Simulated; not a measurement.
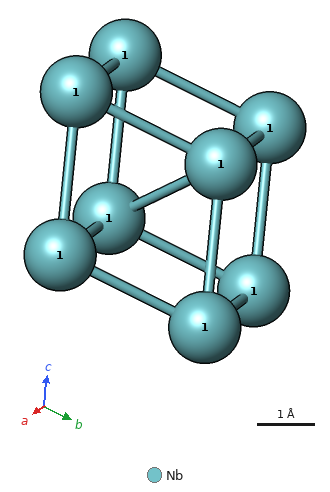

Figure 1. The structure (ball-and-stick view of the cell of the calculation, seen slightly off an axis; atoms are numbered from 1 in the order of the input). Near neighbours in the crystal (not all of them lie inside the picture): Nb has 8 Nb at 2.90 Å.

Single-point calculation of Nb

Nb (Im-3m, 1 atom in the cell), computed with DFT, PBE, plane waves, PAW, no spin polarisation.

The structure derives from an entry of the Crystallography Open Database. Figures and captions count atoms from 1; the log counts them from 0 in places.

**The input**
```yaml
crystal:
  lattice:
    - [-1.6739037737, 1.6739037737, 1.6739037737]
    - [1.6739037737, -1.6739037737, 1.6739037737]
    - [1.6739037737, 1.6739037737, -1.6739037737]
  atoms:
    - { symbol: Nb, position: [0.0, 0.0, 0.0] }
basis:
  ecutwfc: 240.0
kpoints:
  mp_grid: { grid: [20, 20, 20] }
hamiltonian:
  xc: pbe
scf:
  occupations: { method: fermi_dirac, width: 0.15 }
output:
  forces: true
  stress: true
  eigenvalues: true
  write_density: true
  write_potential: true
  elf: true
  volumetric_format: npy
```

Run as:
```bash
dft run input.yaml --threads 1 --pin off --max-ram 2560MiB --backend cpu --events-out ev --progress --plain --runs-dir out
```

**Log**
```
Warning: basis.ecutwfc = 240 eV is below the records' recommended 420 eV, and the density's cutoff is lower with it unless basis.ecutrho_ratio is high enough to keep the records' density cutoff: compare with a run at a higher cutoff
Engine: dft, aarch64-unknown-linux-gnu
Pseudopotentials: kind: paw
Pseudopotential: Nb, paw, valence charge 13, recommended cutoff 420 eV (normal), Nb.paw
Functional definition: PBE
  parameter kappa = 0.804
  parameter beta = 0.06672455060314922
  exchange = pbe_x(kappa = kappa, mu = beta*pi^2/3)
  correlation = pbe_c(beta = beta)
Crystal: 1 atoms, lattice volume = 18.761 Å³
Basis set: ecut = 240 eV, 141 PW (Γ), exchange–correlation on 30×30×30 points (8 copies of the dense FFT grid, shifted against one another)
Bands: 11, of which v1, the nominal top of the filled ones, is band 7 counted from 1 (6 counted from 0)
Symmetry: 48 space group operations
Space group: Im-3m (ITA 229), of the structure as read, at distance tolerance 2.7e-5 Å
k-points: 256 of 8000
Non-local potential: Nb, projectors of the file, l = 0: 3, l = 1: 2, l = 2: 2, l = 3: 1
PAW form: soft (Blöchl's): semilocal exchange-correlation on the pseudo side does not see the compensation charge
PAW one-centre angular grid: Nb, 590 points (default); XC on 64 Gauss nodes
Initial density: superposition of atomic densities (neutral atoms: chi_scale 0, normalization atom), corrected by the library's trained network
Initial wavefunctions: pseudopotential atomic-orbital guess
Functional: x = pbe(κ = 0.804, μ = 0.2195149727645171), c = pbe(β = 0.06672455060314922)
SCF iter   1: F=—  HF=-4551.848536 eV  |F-HF|=—  |Δ(HF+E_count)|=         —  Δρ=1.89e-2  dr2=2.51e-2  ethr=1.77e-3  ⟨swp⟩=5.0  Hψ=14901  notcnv=0
preconditioner: auto → none  [metal: Δε(μ)=0.008 eV  Ē_g=7.365 eV  σ=0.150 eV  W_gap=0.01  n_scr=0 (ndim 8)  ℏωp=19.2 eV  f_vac=0.000  D(μ)=1.47/eV (n_scr^D=18)]
SCF iter   2: F=—  HF=-4551.840218 eV  |F-HF|=—  |Δ(HF+E_count)|=   8.32e-3  Δρ=7.35e-3  dr2=2.09e-3  ethr=1.93e-4  ⟨swp⟩=2.4  Hψ=6629  notcnv=0
SCF iter   3: F=—  HF=-4551.840462 eV  |F-HF|=—  |Δ(HF+E_count)|=   2.44e-4  Δρ=2.37e-3  dr2=1.99e-4  ethr=1.61e-5  ⟨swp⟩=1.0  Hψ=2813  notcnv=0
SCF iter   4: F=—  HF=-4551.840547 eV  |F-HF|=—  |Δ(HF+E_count)|=   8.56e-5  Δρ=1.58e-4  dr2=1.59e-6  ethr=1.53e-6  ⟨swp⟩=2.0  Hψ=4495  notcnv=0
SCF iter   5: F=—  HF=-4551.840548 eV  |F-HF|=—  |Δ(HF+E_count)|=   5.08e-7  Δρ=9.79e-6  dr2=1.90e-8  ethr=1.22e-8  ⟨swp⟩=2.2  Hψ=4498  notcnv=0
SCF iter   6: F=-4551.840548 eV  HF=-4551.840548 eV  |F-HF|=3.64e-12  |Δ(HF+E_count)|=   7.73e-9  Δρ=3.58e-7  dr2=6.77e-12  ethr=1.46e-10  ⟨swp⟩=4.0  Hψ=13142  notcnv=0
SCF 1 converged in 6 iterations: F = -4551.840548 eV  dr2 = 6.77e-12
  greatest PAW one-centre occupation: 1.004 electrons in one spin orbital (limit 2), on the Nb atom at site 0 (counted from 0), in its partial waves of l = 1
```

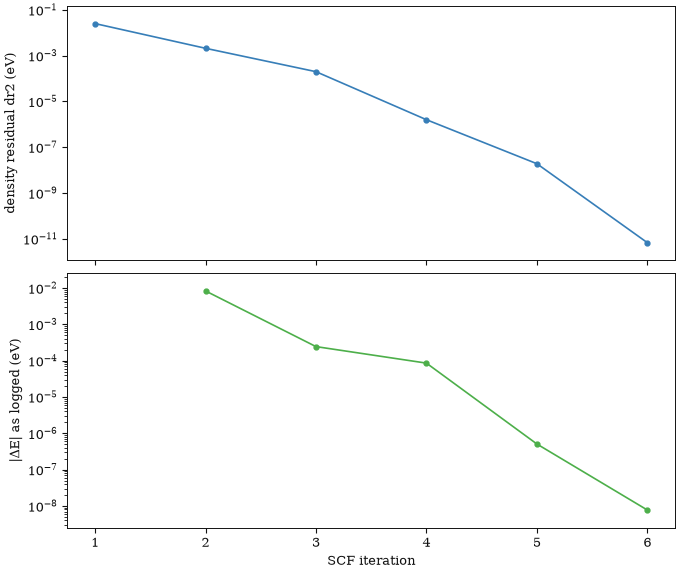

Figure 2. Convergence of the self-consistent field: density residual dr2 and size of the energy change against the SCF iteration. The residual falls at every step.

```
SCF converged after 6 iterations
Free energy (F): -4551.840548 eV
Harris-Foulkes:  -4551.840548 eV  (|F-HF|=3.64e-12)
Internal energy: -4551.734473 eV  (E = F + TS)
E sigma→0 (E₀):  -4551.787511 eV
Entropy (-TS):   -0.106074 eV (-106.074 meV/atom)
Fermi energy:    17.023773 eV
--- Per-component energies (eV) ---
  E_band       = -79.029218
  E_kinetic    = 393.093898
  E_local      = -714.653420  (includes V_loc(G=0)·N_el)
  E_nonlocal   = 118.734712
  E_hartree    = 221.440146
  E_xc         = -175.000575
  E_vxc        = -212.272804  (∫ρ·V_xc dr)
  E_paw        = -3072.659646  (= ΣΔE_a)
  E_vpaw       = -106.811932  (= ΣTr[D̂ρ^β])
  E_aug_tail   = 0.000016  (compensation charges beyond the density's cutoff)
  E_ewald      = -1322.689604
  E_smearing   = -0.106074  (= −TS)
  E_closure    = 0.000000  (closes the sum)
  Σ components = -4551.840548   (vs F -4551.840548, Δ=0.00e0)
--- Forces (eV/Å), atoms counted from 1 ---
  atom   1  Nb    -0.00000000     0.00000000    -0.00000000
  max |Σ_I F_I| component: 9.66e-32 eV/Å
--- Stress (GPa, compression-positive) ---
       -4.803077       0.000000       0.000000
       -0.000000      -4.803077       0.000000
        0.000000      -0.000000      -4.803077
  P = ⅓ Tr σ = -4.8031 GPa (-48.031 kbar)
--- Band table (eV; the first three rows and the last of 256) ---
  k-point 0: bands = ["-37.6117", "-12.8868", "-12.8868", "-12.8868", "11.1275", "17.3835", "17.3835", "17.3835", "20.2298", "20.2298", "31.0930"]
  k-point 1: bands = ["-37.6090", "-12.9587", "-12.9237", "-12.9183", "11.2261", "17.2908", "17.3417", "17.4429", "20.0752", "20.1438", "31.1623"]
  k-point 2: bands = ["-37.5947", "-13.0519", "-12.9544", "-12.9231", "11.5150", "17.1178", "17.2838", "17.7213", "19.8521", "20.1430", "31.3663"]
  k-point 255: bands = ["-37.2630", "-13.7521", "-13.7521", "-13.7521", "13.4684", "13.4684", "22.3181", "22.3181", "22.3181", "25.8141", "25.8141"]
```

**Results in brief**

```json
{"quantity": "outcome", "value": "converged"}
{"quantity": "space group (tolerance 0.01 Å)", "value": "Im-3m (229)"}
{"quantity": "electrons treated", "value": "13"}
{"quantity": "free energy", "value": "−4551.8405 eV"}
{"quantity": "Fermi energy", "value": "17.024 eV"}
{"quantity": "gap on the k-point mesh", "value": "none (metallic)"}
{"quantity": "pressure", "value": "−4.80 GPa"}
{"quantity": "largest force (length of the vector)", "value": "under 0.001 eV/Å"}
{"quantity": "hardware", "value": "1 thread of Arm Neoverse V2, 24 GiB of memory available, shared host"}
{"quantity": "wall time", "value": "1.7 s"}
{"quantity": "peak memory", "value": "0.28 GiB"}
```

**Notes**

Settings chosen away from the usual ones: volume x 1.03. These settings are looser than, or depart from, a standard set-up, so the numbers are not reference values for this system. Results for this metal are sensitive to the k-point mesh. Warnings of the run: the cutoff is below the recommended one.
